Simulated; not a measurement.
**Single-point calculation of GaHfH₂Cl₅O**

GaHfH₂Cl₅O, computed with RKS PBE0-D4/def2-TZVPP.

The geometry is a transition state. The reaction was set up to form Ga1–O6 and H2–Hf5 and to break Ga1–H2 and Hf5–O6 (atoms counted from 1 in the order of the input); sticks are drawn by distance alone. The geometry comes from this level: PBE0-D4/def2-TZVP.

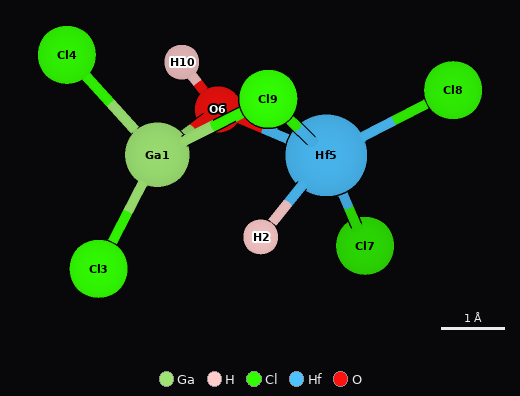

**Figure 1.** The input geometry (ball-and-stick view, seen at a tilt; atoms are numbered from 1 in the order of the input). Sticks mark near contacts. Bond lengths as drawn: Cl–Ga 2.13 to 2.26 Å, Cl–Hf 2.32 to 2.69 Å, Ga–O 2.21 Å, Hf–O 1.96 Å, H–Hf 1.87 Å and H–O 0.96 Å.

Input file:
```yaml
crystal:
  periodic: [false, false, false]
  atoms:
    - {symbol: Ga, position_ang: [0.049853, -1.519276, 0.188515]}
    - {symbol: H, position_ang: [0.115238, -0.174453, -1.486326]}
    - {symbol: Cl, position_ang: [-0.296112, -2.965719, -1.333310]}
    - {symbol: Cl, position_ang: [-0.491072, -2.262657, 2.152205]}
    - {symbol: Hf, position_ang: [0.179656, 1.383758, -0.463417]}
    - {symbol: O, position_ang: [-0.925692, 0.363183, 0.794580]}
    - {symbol: Cl, position_ang: [-1.353805, 2.476153, -1.825982]}
    - {symbol: Cl, position_ang: [1.876328, 2.982367, -0.128401]}
    - {symbol: Cl, position_ang: [2.003603, -0.398364, 0.405108]}
    - {symbol: H, position_ang: [-1.157997, 0.114907, 1.697027]}
basis:
  gaussian: {orbitals: def2-TZVPP}
hamiltonian: {xc: pbe0, dispersion: d4}
output: {orbitals: {seedname: orbitals}}
```

Run on 4 CPU threads and a GPU, shared host.

Run as:
```bash
dft run in.yaml --threads 4 --pin off --events-out ev --progress --plain --max-ram 63488MiB --backend cuda --devices 0, --max-vram 37GiB
```

Log:
```
Functional definition: PBE0
  name "PBE0"
  cite "Adamo & Barone, J. Chem. Phys. 110, 6158 (1999) doi:10.1063/1.478522"
  cite "Perdew, Burke & Ernzerhof, Phys. Rev. Lett. 77, 3865 (1996) doi:10.1103/PhysRevLett.77.3865"
  parent pbe
  parameter a = 0.25
  parameter kappa = 0.804
  parameter beta = 0.06672455060314922
  exchange = (1 - a)*pbe_x(kappa = kappa, mu = beta*pi^2/3) + a*exact_x
  correlation = pbe_c(beta = beta)
2711 factors; their error is unknown
mean field evaluation 1: about -118354.7521 eV, gradient 6.3e1 eV
mean field evaluation 2: about -118331.5295 eV, gradient 1.3e2 eV
mean field evaluation 4: about -118361.1986 eV, gradient 7.8e0 eV
mean field evaluation 8: about -118361.2768 eV, gradient 1.5e-1 eV
mean field evaluation 16: about -118361.6353 eV, gradient 1.3e-4 eV
mean field -118361.63531385 eV, -4349.7098693860 hartree, gradient 4.8e-5 eV, S^2 0.000000; 0 other end points of the search recorded, 0 dependent functions left out
reference -118361.63535371 eV, -4349.7098708509 hartree; 69, 69 occupied and 304, 304 virtual orbitals, 2711 factors
Total energy: -118362.04933098 eV, -4349.7250842350 hartree
```

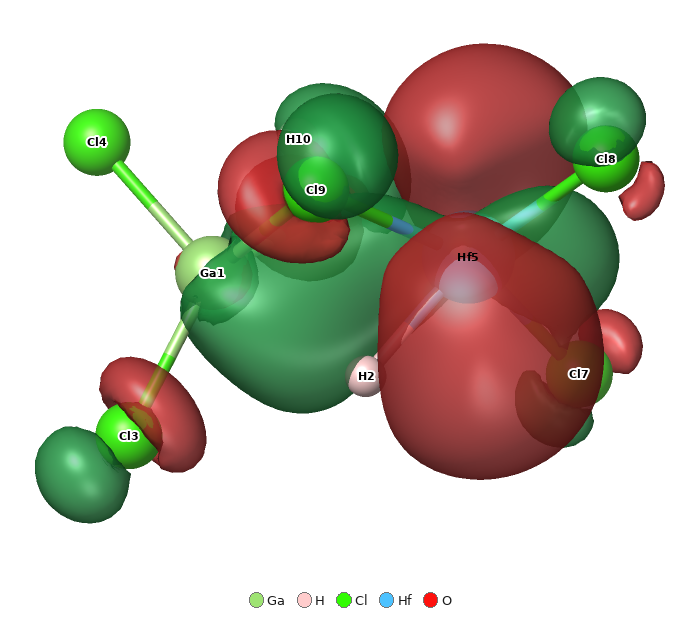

**Figure 2.** The LUMO at ±0.06 Å⁻³ᐟ² (green and red are the two phases), seen face on. By Hirshfeld shares it lies mainly on Hf5 (60 %) and O6 (10 %). Its energy is −2.70 eV.

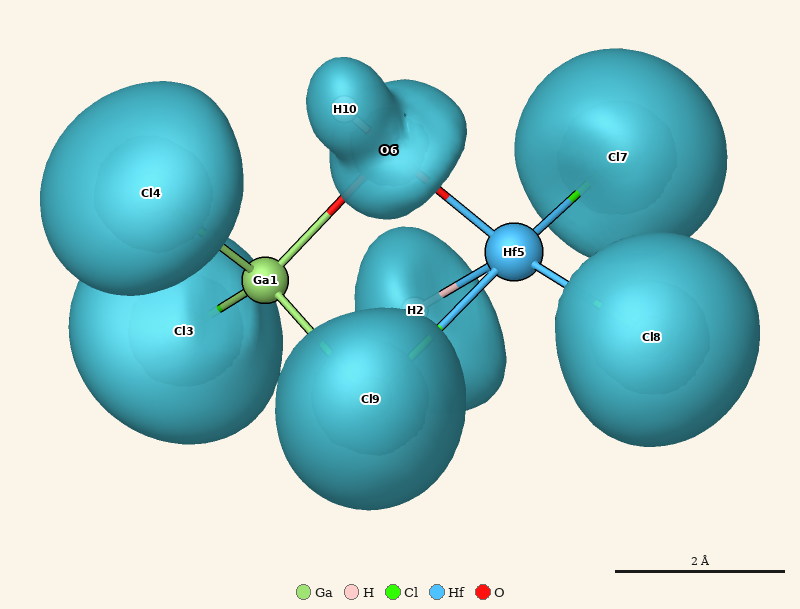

**Figure 3.** Isosurface of the ELF at 0.75 (cyan), seen from the side. Only the valence region is drawn (cores and ρ < 0.01 e/Å³ removed). Values along some short contacts: Hf–O (1.96 Å): the ELF peaks at about 0.85 in the valence shell of O, 0.5 Å from its nucleus, and drops to about 0.20 between the two atoms. Ga–Cl (2.13 Å): the ELF peaks at about 0.80 in the valence shell of Cl, 0.9 Å from its nucleus, and is about 0.60 at the midpoint.

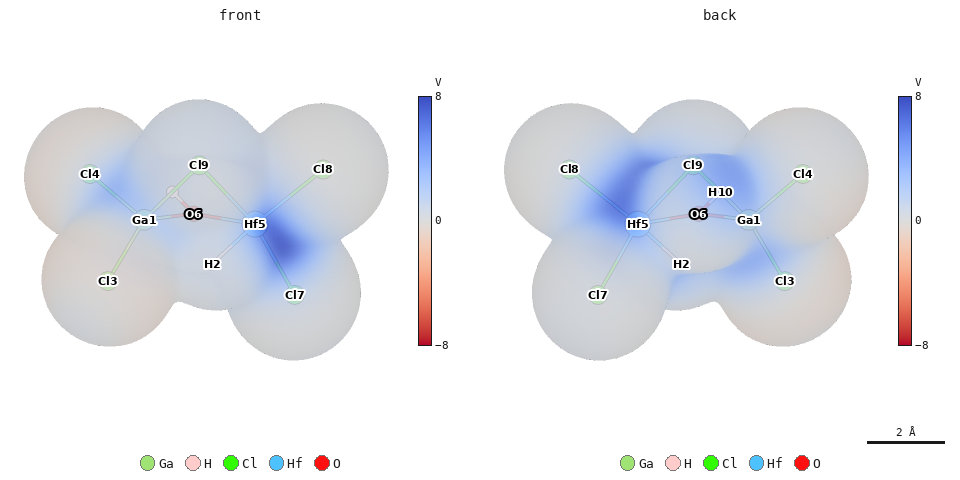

**Figure 4.** The molecular electrostatic potential painted on the density surface at 0.004 e/bohr³, seen at a tilt and from behind; red is negative and blue positive.

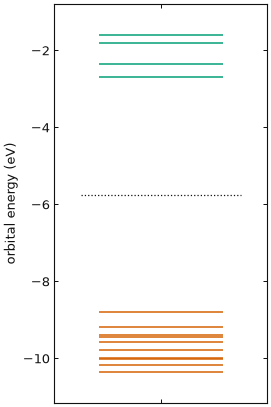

**Figure 5.** Orbital energies near the frontier; the dotted line parts filled from empty levels, and levels within 0.02 eV of each other stand side by side. Highest filled −8.80 eV, lowest empty −2.70 eV, 6.10 eV apart.

Key numbers:

```json
{"quantity": "outcome", "value": "converged"}
{"quantity": "total energy", "value": "−118362.0493 eV"}
{"quantity": "mean-field energy", "value": "−118361.6354 eV"}
{"quantity": "dispersion energy", "value": "−0.4140 eV"}
{"quantity": "SCF solution under orbital rotations", "value": "stable"}
{"quantity": "HOMO", "value": "−8.80 eV"}
{"quantity": "LUMO", "value": "−2.70 eV"}
{"quantity": "wall time", "value": "4.1 s (CPU time 5.3 s)"}
{"quantity": "peak memory", "value": "0.93 GiB"}
```

Hardware: one NVIDIA H100 GPU, with 4 threads of AMD EPYC 7R13. The machine and GPU were shared, and the program was a development build.
